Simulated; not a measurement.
**Phonon-limited resistivity of ZrAu2 (I4/mmm)**

Aim: how strongly do electrons couple to phonons in ZrAu2 (I4/mmm), and what resistivity does that give? The first relaxation steps of the session are not shown, so no cell shown is the starting entry, unless a step says so.

Method: DFT PBEsol, scalar-relativistic, plane waves, PAW; PAW set soft_1.

In doubt: the program doubts the meshes or the phonons of the coupling sums (step 3), which bears on λ, Tc and transport values.

## 1. The cell after earlier relaxation steps

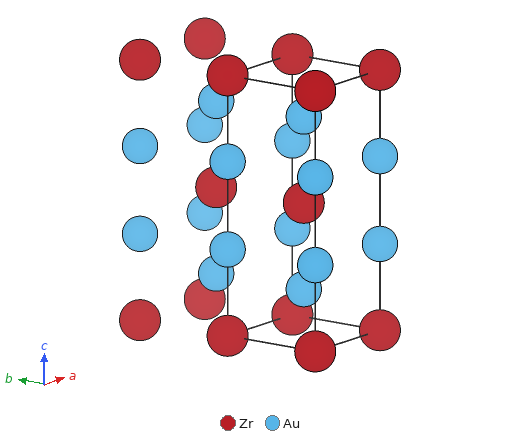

Start, viewed from a free direction; zirconium red, gold blue. 1×2×1 cells are drawn. This picture shows the conventional cell, with its axes. Some periodic images of atoms are drawn too.

Structure file:

```cif
data_structure
_symmetry_space_group_name_H-M 'I4/mmm'
_symmetry_Int_Tables_number 139
_cell_length_a 3.5424
_cell_length_b 3.5424
_cell_length_c 8.7286
_cell_angle_alpha 90.000
_cell_angle_beta 90.000
_cell_angle_gamma 90.000
_cell_volume 109.53
loop_
_atom_site_label
_atom_site_type_symbol
_atom_site_symmetry_multiplicity
_atom_site_Wyckoff_symbol
_atom_site_fract_x
_atom_site_fract_y
_atom_site_fract_z
_atom_site_occupancy
Zr1 Zr 2 a 0.00000 0.00000 0.00000 1
Au1 Au 4 e 0.50000 0.50000 0.16858 1
```

## 2. Tight relaxation

Residual forces and stress shift phonon frequencies, so the cell is relaxed again, with tight thresholds and the mesh and smearing of this input. Earlier relaxation steps are not shown.

File input.yaml:

```yaml
crystal:
  lattice:
    - [-1.7712169429, 1.7712169429, 4.364277596]
    - [1.7712169429, -1.7712169429, 4.364277596]
    - [1.7712169429, 1.7712169429, -4.364277596]
  atoms:
    - { symbol: Zr, position: [0.0, 0.0, 0.0] }
    - { symbol: Au, position: [0.6685837987, 0.6685837987, 0.0] }
    - { symbol: Au, position: [0.3314162013, 0.3314162013, 0.0] }
kpoints:
  mp_grid: { grid: [12, 12, 12] }
hamiltonian:
  xc: pbesol
  pseudopotentials: { kind: paw, paw: { folder: soft_1 }, xc_functional: pbe }
scf:
  occupations: { method: methfessel_paxton, width: 0.2 }
output:
  forces: true
  stress: true
  eigenvalues: true
relax:
  adjacent_minimum: "off"
  f_tol: 0.001
  max_steps: 60
  cell: { stress_tol: 0.01 }
```

On the command line:

```console
$ dft run input.yaml --threads 4 --pin off --max-ram 12288MiB --backend cpu --events-out ev --progress --plain --runs-dir out
```

Numbers of over 12 decimals in the logs are rounded to 6 here.

The log of the run:

```text
[the first part of the log is left out]
  E_paw        = -22087.375257  (= ΣΔE_a)
  E_vpaw       = -887.636750  (= ΣTr[D̂ρ^β])
  E_aug_tail   = 0.003223  (compensation charges beyond the density's cutoff)
  E_ewald      = -6698.367676
  E_core_change = 0.784775  (= ΣΔE_core)
  E_smearing   = -0.001934  (= −TS)
  E_closure    = -0.000000  (closes the sum)
  Σ components = -30148.266986   (vs F -30148.266986, Δ=0.00e0)
--- Forces (eV/Å), atoms counted from 1 ---
  atom   1  Zr    -0.00000000     0.00000000    -0.00000000
  atom   2  Au    -0.00000000     0.00000000    -0.00019363
  atom   3  Au     0.00000000     0.00000000     0.00019363
  max |Σ_I F_I| component: 3.47e-18 eV/Å
--- Stress (GPa, compression-positive) ---
        0.000808       0.000000       0.000000
        0.000000       0.000808      -0.000000
        0.000000      -0.000000       0.002479
  P = ⅓ Tr σ = 0.0014 GPa (0.014 kbar)
--- Band table (eV; the first three rows and the last of 163) ---
  k-point 0: bands = ["-87.3325", "-87.3229", "-38.7133", "-38.6271", "-38.6052", "-38.6052", "-38.5332", "-38.5332", "-30.1538", "-8.2630", "-8.1172", "-8.1172", "9.9191", "12.8274", "13.4478", "13.5569", "13.7347", "14.0941", "14.2599", "14.2599", "14.4759", "14.4759", "15.6729", "17.2907", "19.4376", "19.6821", "19.6821", "20.9655", "21.9799", "26.1068"]
  k-point 1: bands = ["-87.3322", "-87.3232", "-38.7129", "-38.6339", "-38.6063", "-38.5944", "-38.5385", "-38.5331", "-30.1517", "-8.2596", "-8.1319", "-8.1300", "10.1372", "12.8851", "13.3983", "13.5353", "13.6802", "13.9556", "14.2213", "14.2656", "14.4248", "14.6930", "15.6107", "17.4401", "19.3580", "19.4808", "19.5899", "21.8974", "21.9101", "26.1846"]
  k-point 2: bands = ["-87.3314", "-87.3239", "-38.7114", "-38.6418", "-38.6095", "-38.5756", "-38.5533", "-38.5326", "-30.1462", "-8.2511", "-8.1700", "-8.1647", "10.7220", "13.0517", "13.1096", "13.3957", "13.8027", "13.8233", "14.1385", "14.2896", "14.3245", "15.0114", "15.6434", "17.7643", "19.1769", "19.2970", "19.6700", "21.5160", "23.5617", "24.9038"]
  k-point 162: bands = ["-87.3310", "-87.3243", "-38.6738", "-38.6677", "-38.6092", "-38.6092", "-38.5292", "-38.5292", "-30.1506", "-8.2839", "-8.1142", "-8.1142", "11.6683", "12.2091", "12.3050", "13.1268", "13.7037", "13.7037", "13.7240", "14.8512", "14.8512", "14.9246", "15.2435", "15.9985", "19.2510", "21.4655", "21.4655", "21.5798", "22.1392", "23.6247"]
--- Relaxed structure (3 steps of the walk, 2 accepted, 1 SCFs on fresh bases) ---
  F+E_penalty+E_count = -30148.26698636 eV   max|allowed force component| = 1.936e-4 eV/Å   (the final SCF, on the basis selected at the relaxed cell)
  cell:  # Å, volume = 54.7741 Å³
    - [-1.771490, 1.771490, 4.363529]
    - [1.771490, -1.771490, 4.363529]
    - [1.771490, 1.771490, -4.363529]
  atoms:
    - { symbol: Zr, position: [0, 0, 0] }
    - { symbol: Au, position: [0.668632, 0.668632, 0] }
    - { symbol: Au, position: [0.331368, 0.331368, 0] }
```

Elapsed: 14 s, on 4 threads of Arm Neoverse V1, shared host; peak memory 0.52 GiB; 55 s of CPU time.

Little changed from the start: no atom moved by 0.005 Å and no cell edge by 0.1 %.

This step gave:

* pressure: 0.001365 GPa
* volume per atom: 18.26 Å³/atom
* metallic on mesh: yes
* gap on the k-mesh: 0 eV

The largest force is now 1.9e-4 eV/Å and the largest stress component 0.0025 GPa, small enough for phonons.

## 3. Coupling and resistivity: q 3×3×3, k 9×9×9, scattering 12×12×12

Phonons, couplings and the Boltzmann equation in one run.

File input.yaml:

```yaml
crystal:
  lattice:
    - [-1.7714901913, 1.7714901913, 4.3635285259]
    - [1.7714901913, -1.7714901913, 4.3635285259]
    - [1.7714901913, 1.7714901913, -4.3635285259]
  atoms:
    - { symbol: Zr, position: [0.0, 0.0, 0.0] }
    - { symbol: Au, position: [0.6686322959, 0.6686322959, 0.0] }
    - { symbol: Au, position: [0.3313677041, 0.3313677041, 0.0] }
kpoints:
  mp_grid: { grid: [9, 9, 9] }
hamiltonian:
  xc: pbesol
  pseudopotentials: { kind: paw, paw: { folder: soft_1 }, xc_functional: pbe }
scf:
  occupations: { method: methfessel_paxton, width: 0.2 }
output:
  eigenvalues: true
phonons:
  method: dfpt
  qmesh: [3, 3, 3]
  temperatures: { t_max: 1000, t_step: 50 }
  qpath:
    path:
      - [[0.0, 0.0, 0.0], [0.0, 0.0, 0.5], [0.25, 0.25, 0.25], [0.0, 0.5, 0.0], [0.0, 0.0, 0.0], [0.5, 0.5, -0.5], [0.29120424, 0.70879576, -0.29120424]]
      - [[-0.29120424, 0.29120424, 0.29120424], [0.0, 0.0, 0.0]]
      - [[0.0, 0.0, 0.5], [-0.08240847, 0.08240847, 0.5]]
      - [[0.5, 0.5, -0.08240847], [0.5, 0.5, -0.5]]
    npoints: 10
  electrical_resistivity:
    mesh: [12, 12, 12]
    temperatures: [20.0, 50.0, 77.0, 100.0, 150.0, 200.0, 300.0, 400.0, 600.0, 800.0]
```

The log of the run:

```text
Warning: phonons: the dynamical matrix that this run interpolates holds no multipole term above the dipole-dipole one, and a site of this crystal is no centre of inversion, so its interpolated transverse optical and acoustic branches and sound speeds can stay off near Gamma, and the density of states and the thermodynamics with them. What a run solves at a wave vector of phonons.qpoints, Gamma apart, where the deck admits one, is free of this, and under fd what a larger phonons.supercell samples
[...]
Crystal: 3 atoms, lattice volume = 54.774 Å³
Basis set: ecut = 420 eV, 1079 PW (Γ), exchange–correlation on 72×72×72 points (8 copies of the dense FFT grid, shifted against one another)
Bands: 30, of which v1, the nominal top of the filled ones, is band 25 counted from 1 (24 counted from 0)
Symmetry: 16 space group operations
k-points: 75 of 729
[...]
SCF iter   1: F=—  HF=-30160.445971 eV  |F-HF|=—  |Δ(HF+E_count)|=         —  Δρ=2.81e-1  dr2=9.30e1  ethr=3.10e-3  ⟨swp⟩=4.4  Hψ=7431  notcnv=0
[...]
SCF iter  11: F=-30148.266438 eV  HF=-30148.266438 eV  |F-HF|=3.64e-12  |Δ(HF+E_count)|=  4.00e-11  S|Δr|=    0.00e0  Δρ=1.43e-7  dr2=9.14e-12  ethr=1.00e-12  ⟨swp⟩=5.3  Hψ=11606  notcnv=0
the search or the solves at the SCF's close seem to have found levels that the self-consistency loop had missed (the run counts 2). By its estimate they hold under 1e-12 electrons; where the run keeps them, the occupations were computed again with them
SCF 1 converged in 11 iterations: F = -30148.266438 eV  dr2 = 9.14e-12
[...]
iter 1 solved again at ethr=1.81e-8 eV; its pass at ethr=3.10e-3 eV (dr2=9.06e-6 eV) is discarded
SCF iter   1: F=—  HF=-30148.266445 eV  |F-HF|=—  |Δ(HF+E_count)|=         —  Δρ=5.45e-7  dr2=1.56e-10  ethr=1.81e-8  ⟨swp⟩=3.5  Hψ=14239  notcnv=0
eigensolver tolerance schedule: the retry pair's looser diagonalisation over-reported the residual by 57871.67 of it (diagonalisation noise at 0.51 of the residual, at the tolerance the schedule requests for it); recorded, not acted on — ethr = c·dr2/N_el stays at c = 1.0e-1
[...]
SCF iter   2: F=—  HF=-30148.266438 eV  |F-HF|=—  |Δ(HF+E_count)|=   6.76e-6  S|Δr|=    0.00e0  Δρ=2.96e-7  dr2=5.22e-11  ethr=1.00e-12  ⟨swp⟩=3.0  Hψ=5691  notcnv=0
[...]
SCF iter   4: F=-30148.266438 eV  HF=-30148.266438 eV  |F-HF|=7.28e-12  |Δ(HF+E_count)|=  1.82e-11  S|Δr|=    0.00e0  Δρ=3.02e-8  dr2=5.95e-13  ethr=1.00e-12  ⟨swp⟩=3.1  Hψ=4933  notcnv=0
SCF 2 converged in 4 iterations: F = -30148.266438 eV  dr2 = 5.95e-13
phonons: the bands overlap, so this run is a metal and interpolates without the dipole-dipole term. If the crystal is really an insulator or semiconductor, its LO-TO splitting is missing
NSCF: frozen V_eff on 75 k-points
WARN: eigensolver did not converge (k=3): 1 band(s) unlocked after 20 sweeps at ethr=1.34e-12 eV (storage-precision floor; scheduled 1.00e-12 eV) (lowest unlocked band 29, counted from 0; max residual 4.27e-5 eV among the unlocked bands, 4.27e-5 eV over every band; other slots of this pass that fall short are told together in one closing line; warning suppressed until the next SCF loop or pass starts)
[...]
DFPT response loops at q = (0, 0, 0) (fractional): preconditioner auto → Kerker (q_TF=auto, 2.687 Å⁻¹) (partly filled bands, converged f_vac=0.000); β = 1.00, the filter's whole step (`scf.mixing.beta` (0.50) is not read by the response loops under this deck's `scf.mixing.preconditioner`; to damp them name `kerker` or `kerker_dos`, under which they read `scf.mixing.beta`, and type it under 1.00, their step now; both keys bind the ground state too); Broyden in place of MSR1
[...]
SCF iter   1: F=—  HF=-30160.445971 eV  |F-HF|=—  |Δ(HF+E_count)|=         —  Δρ=2.81e-1  dr2=9.30e1  ethr=3.10e-3  ⟨swp⟩=4.4  Hψ=7431  notcnv=0
[...]
SCF iter  11: F=-30148.266438 eV  HF=-30148.266438 eV  |F-HF|=3.64e-12  |Δ(HF+E_count)|=  4.00e-11  S|Δr|=    0.00e0  Δρ=1.43e-7  dr2=9.14e-12  ethr=1.00e-12  ⟨swp⟩=2.0  Hψ=6844  notcnv=0
SCF 3 converged in 11 iterations: F = -30148.266438 eV  dr2 = 9.14e-12
[...]
SCF converged after 11 iterations
Stability not checked: this state was not tested for a lower state beside it, because cold or Methfessel-Paxton smearing, or corrected tetrahedra, fill the levels in a way that the test cannot read (fill_not_monotonic; see scf.lower_state_search)
Free energy (F): -30148.266438 eV
[...]
Internal energy: -30148.265295 eV  (E = F + TS)
E sigma→0 (E₀):  -30148.266153 eV
Entropy (-TS):   -0.001143 eV (-0.381 meV/atom)
Fermi energy:    19.419896 eV
[...]
--- Band table (eV; the first three rows and the last of 75) ---
  k-point 0: bands = [... 21 lower, 14.4760, 15.6720, 17.2912, 19.4390, 19.6824, 19.6824, 20.9656, 21.9816, ... 1 higher]
  k-point 1: bands = [... 21 lower, 14.8026, 15.5975, 17.5411, 19.2613, 19.5164, 19.5232, 21.8309, 22.4273, ... 1 higher]
  k-point 2: bands = [... 21 lower, 15.1709, 15.7460, 17.9340, 18.9769, 19.2217, 19.9389, 21.0406, 23.4302, ... 1 higher]
  k-point 74: bands = [... 21 lower, 15.1837, 15.3591, 15.9555, 19.3178, 21.2785, 21.3771, 21.4155, 21.4917, ... 1 higher]
--- Phonons (Γ-DFPT): 4 representative perturbations + reference (Σ response iterations 18) ---
  ASR residual: 6.803e-5 → 0.000e0 eV/Å²; symmetrization residual: 5.179e-7 eV/Å²
  ASR residual per site (eV/Å²): 6.80e-5 3.47e-5 3.47e-5
  Γ frequencies (cm⁻¹): 0.00 0.00 0.00 104.10 104.10 116.78 116.78 133.37 191.93
--- Phonons (arbitrary-q DFPT): 6 irreducible q on the 3×3×3 mesh ---
  q = [0.0000, 0.0000, 0.0000] (star 1, of the zone-centre solve; hermiticity 1.03e-7, symmetrization 1.98e-13): -0.00 0.00 0.00 104.10 104.10 116.78 116.78 133.37 191.93
  q = [0.0000, 0.0000, 0.3333] (star 4, 4 solved perturbations in 1260 linear systems a pass and spin channel, the states on 405 of 729 k-point pairs; hermiticity 1.03e-7, symmetrization 2.18e-13): 20.12 70.51 78.53 88.33 122.48 132.39 163.05 185.90 191.17
  q = [0.0000, 0.3333, 0.0000] (star 8, 6 solved perturbations on 405 of 729 k-point pairs; hermiticity 7.34e-8, symmetrization 1.48e-12): 62.34 70.39 81.17 96.74 106.11 112.71 141.92 191.36 196.73
[...]
sum rule: each row above includes the acoustic sum rule's correction from the zone centre's row sums; it moved no ω² by more than (0.45 cm⁻¹)²
  mesh force constants: q→R imaginary residual 0.00e0; ASR residual 6.803e-5 → 0.000e0 eV/Å²; symmetrization residual 7.105e-15 eV/Å²
  interpolated dispersion: 94 rows × 9 modes
  density of states and harmonic sums: on the 21×21×24 q-mesh, interpolated from the force constants of a 3×3×3 supercell (no non-analytic term)
  largest difference from the sums on the solved wave vectors: F 2.75e-2 eV, S 3.62e-5 and C_V 8.69e-6 eV/K
  zero-point energy: 0.065537 eV/cell   skipped modes (ω ≤ 0): 40, of them read as no rigid motion or as one in doubt: 37 (1.002e-2 modes/cell left out, lowest -15.17 cm⁻¹)   left out of the sums: 1.14e-3 of the cell's modes: C_V's classical limit lies that fraction below 3 k_B per atom; for a crystal, a wire or a layer, F and S can be off by more, and a phonons.interpolated_qmesh denser along its periods is the remedy for the sampling
--- Electrical resistivity: potentials and phonons of a 3×3×3 supercell ---
  scattering by harmonic phonons alone, with no dipole-dipole term; scattering by other electrons, impurities, surfaces and spin disorder is left out, and so is spin–orbit coupling
  the resistivity is that of a variational response, whose dependence on the energy is improved iteratively
  at the Fermi level of each mesh (of a tensor a third of its trace):
           mesh   spin    states/(eV spin)  plasma energy (eV)         λ      λ_tr    ħω_log (meV)
       12×12×12                     0.7173              2.4031    0.2702    0.3081           8.938
          6×6×6                     0.8191              2.3522    0.3434    0.4175           8.636
          3×3×3                     0.6111              3.1297    0.2546    0.3328           9.427
  resistivity on the deck's mesh, µΩ·cm:
     T (K)       trace/3  mesh converged            xx            yy            zz    lowest order   relaxation time
     20.00     6.6496e-1              no     6.8036e-1     6.8036e-1     6.3417e-1       9.8632e-1         6.9822e-1
     50.00      5.7056e0              no      5.8133e0      5.8133e0      5.4904e0        7.0240e0          5.7383e0
     77.00      1.1931e1              no      1.2088e1      1.2088e1      1.1619e1        1.3870e1          1.1883e1
    100.00      1.7370e1              no      1.7549e1      1.7549e1      1.7014e1        1.9867e1          1.7233e1
    150.00      2.8945e1              no      2.9137e1      2.9137e1      2.8563e1        3.2910e1          2.8606e1
    200.00      4.0247e1              no      4.0390e1      4.0390e1      3.9961e1        4.5812e1          3.9696e1
    300.00      6.2015e1              no      6.1748e1      6.1748e1      6.2550e1        7.0736e1          6.1021e1
    400.00      8.2498e1              no      8.1207e1      8.1207e1      8.5079e1        9.4123e1          8.1097e1
    600.00      1.1809e2              no      1.1275e2      1.1275e2      1.2876e2        1.3582e2          1.1618e2
    800.00      1.4632e2              no      1.3525e2      1.3525e2      1.6847e2        1.7100e2          1.4439e2
  mean free path at 20 K (of a tensor a third of its trace): 746 nm by what each carries, 485 by the Fermi surface alone
  Hall coefficient in a weak field at 20 K (a third of the trace): -1.179e-9 m³/C (as a tensor it moves by 44.8 % between the two finest meshes); by each state's relaxation time: -1.163e-9 m³/C; by a constant relaxation time: -2.105e-9 m³/C
[...]
the resistivity times a path that all electrons share, by the Fermi surface of the deck's mesh alone (a third of the trace): 3.218e-15 Ω·m²
  not converged in the mesh (λ; λ_tr; the resistivity at 20 K by 127.81 %; the resistivity at 50 K by 130.05 %; the resistivity at 77 K by 119.12 %; the resistivity at 100 K by 113.41 %; the resistivity at 150 K by 104.83 %; the resistivity at 200 K by 100.36 %; the resistivity at 300 K by 90.70 %; the resistivity at 400 K by 82.60 %; the resistivity at 600 K by 69.38 %; the resistivity at 800 K by 60.10 %): between  [...]
  vibrations of 27 cells: unjudged by the run; compare a larger repeat
  the changes of the potential over all sites missed a rigid shift's by 0.00 % (the site terms' by 0.00 %)
  at the force constants' own smearing the fine mesh and the k-points of their solves give squared frequencies that differ by 2.1 % of the larger at the most, at (0.3333, -0.3333, 0.3333)
```

Elapsed: 22 min, on 4 threads; peak memory 5.2 GiB; 86 min of CPU time.

Reading the cycles: dr2 is the Hartree energy of the density residual (eV), the measure of convergence; HF is the Harris–Foulkes estimate of the energy, which meets the free energy F at convergence.

This step gave:

| Item | Value |
| --- | --- |
| zero point energy | 0.06554 eV/cell |
| share of imaginary modes in the plain interpolation between solved wavevectors | 0.001 |
| highest frequency, solved or plainly interpolated | 210.1 cm⁻¹ |
| Debye temperature (second moment) | 237 K |
| resistivity at 300 K | 62.02 μΩ cm, mean of the axes |
| coupling constant λ | 0.2702 |
| density of states at the Fermi level | 0.7173 states/eV a spin and cell |
| log mean phonon energy ħω_log | 8.938 meV |
| transport coupling constant λ_tr | 0.312, 0.312, 0.3004 (xx, yy, zz) |
| Drude plasma energy | 2.42, 2.42, 2.369 eV (xx, yy, zz) |
| resistivity times mean free path | 31.9, 31.9, 32.74 × 10⁻¹⁶ Ω m² (xx, yy, zz) |
| second-moment phonon energy ħω₂ | 11.86 meV, from the broadened α²F curve |

Solved on the 3×3×3 mesh alone; all other wavevectors are interpolated. Phonon branches along the path, in cm⁻¹:

| point | branch 1 | branch 2 | branch 3 | branch 4 | branch 5 | branch 6 | branch 7 | branch 8 | branch 9 |
| --- | --- | --- | --- | --- | --- | --- | --- | --- | --- |
| Γ | 0 | 0 | 0 | 104 | 104 | 117 | 117 | 133 | 192 |
| X | 37 | 69 | 82 | 105 | 124 | 126 | 174 | 184 | 195 |
| P | 52 | 52 | 95 | 111 | 116 | 116 | 185 | 185 | 186 |
| N | 80 | 82 | 84 | 91 | 100 | 118 | 142 | 199 | 206 |
| Γ | 0 | 0 | 0 | 104 | 104 | 117 | 117 | 133 | 192 |
| M | 50 | 50 | 91 | 91 | 105 | 114 | 143 | 143 | 210 |
| S | 74 | 75 | 77 | 96 | 101 | 125 | 138 | 201 | 204 |
| jump to S0 | 74 | 75 | 77 | 96 | 101 | 125 | 138 | 201 | 204 |
| Γ | 0 | 0 | 0 | 104 | 104 | 117 | 117 | 133 | 192 |
| jump to X | 37 | 69 | 82 | 105 | 124 | 126 | 174 | 184 | 195 |
| R | 53 | 68 | 85 | 104 | 120 | 120 | 178 | 188 | 192 |
| jump to G | 53 | 68 | 85 | 104 | 120 | 120 | 178 | 188 | 192 |
| M | 50 | 50 | 91 | 91 | 105 | 114 | 143 | 143 | 210 |

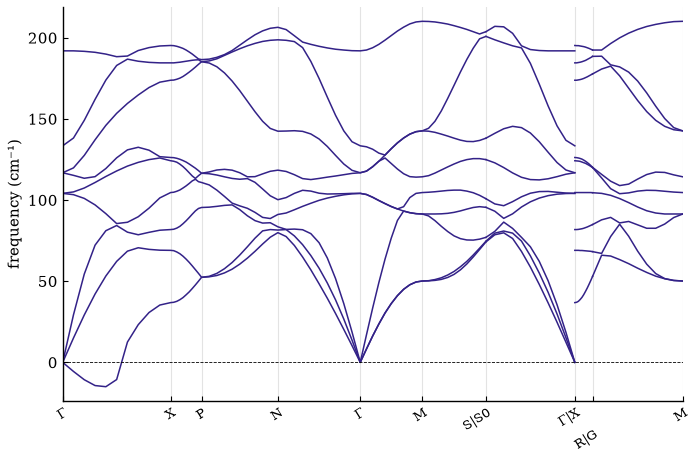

Phonon branches along the path.

The Eliashberg function α²F has structure finer than the step of the table below, so its rows give means over 1 meV, whole bins alone (the curve runs from 0.101 to 25.9 meV). Peaks (meV: height): α²F 6.4: 0.105, 10.0: 0.229, 12.3: 0.136, 14.3: 0.159, 17.8: 0.073, 24.5: 0.103; α²F tr 6.4: 0.120, 10.0: 0.181, 12.3: 0.115, 13.3: 0.135, 14.3: 0.185, 17.8: 0.0901, 23.8: 0.170.

Eliashberg function α²F against phonon energy; means over each step:

| phonon energy (meV) | α²F | α²F tr |
| --- | --- | --- |
| 1 | 3.0e-4 | 4.2e-4 |
| 2 | 0.00393 | 0.00466 |
| 3 | 0.0154 | 0.0169 |
| 4 | 0.0276 | 0.0296 |
| 5 | 0.0436 | 0.0464 |
| 6 | 0.0787 | 0.0859 |
| 7 | 0.0944 | 0.0988 |
| 8 | 0.0720 | 0.0788 |
| 9 | 0.0735 | 0.0814 |
| 10 | 0.161 | 0.145 |
| 11 | 0.0553 | 0.0693 |
| 12 | 0.0869 | 0.0870 |
| 13 | 0.107 | 0.109 |
| 14 | 0.103 | 0.120 |
| 15 | 0.0719 | 0.0884 |
| 16 | 0.0200 | 0.0264 |
| 17 | 0.0269 | 0.0365 |
| 18 | 0.0557 | 0.0699 |
| 19 | 0.0384 | 0.0586 |
| 20 | 0.0297 | 0.0501 |
| 21 | 0.0239 | 0.0411 |
| 22 | 0.0228 | 0.0411 |
| 23 | 0.0315 | 0.0623 |
| 24 | 0.0802 | 0.139 |
| 25 | 0.0866 | 0.133 |

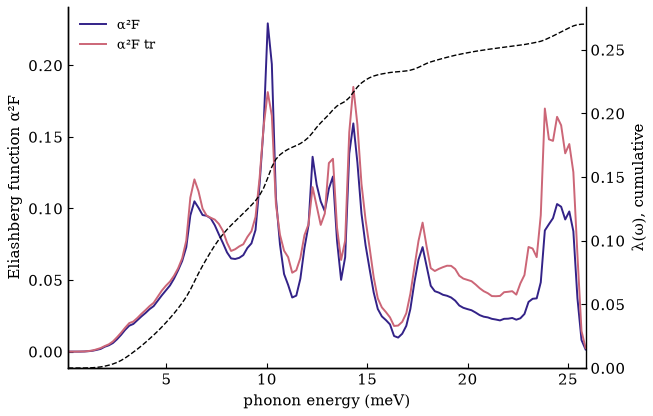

Eliashberg function α²F against phonon energy. The dashed line is the running λ.

(Continued in part 2 of 2.)

[Logs are printed without paths, hosts, clocks, repeated set-up lines and the standing remarks that a program may print on its own settings, such as how far it seeks lower states.]

[Hosts, paths, dates, database ids (printed as entryN), source tags and the programs' standing remarks are cut or masked in the printed files.]
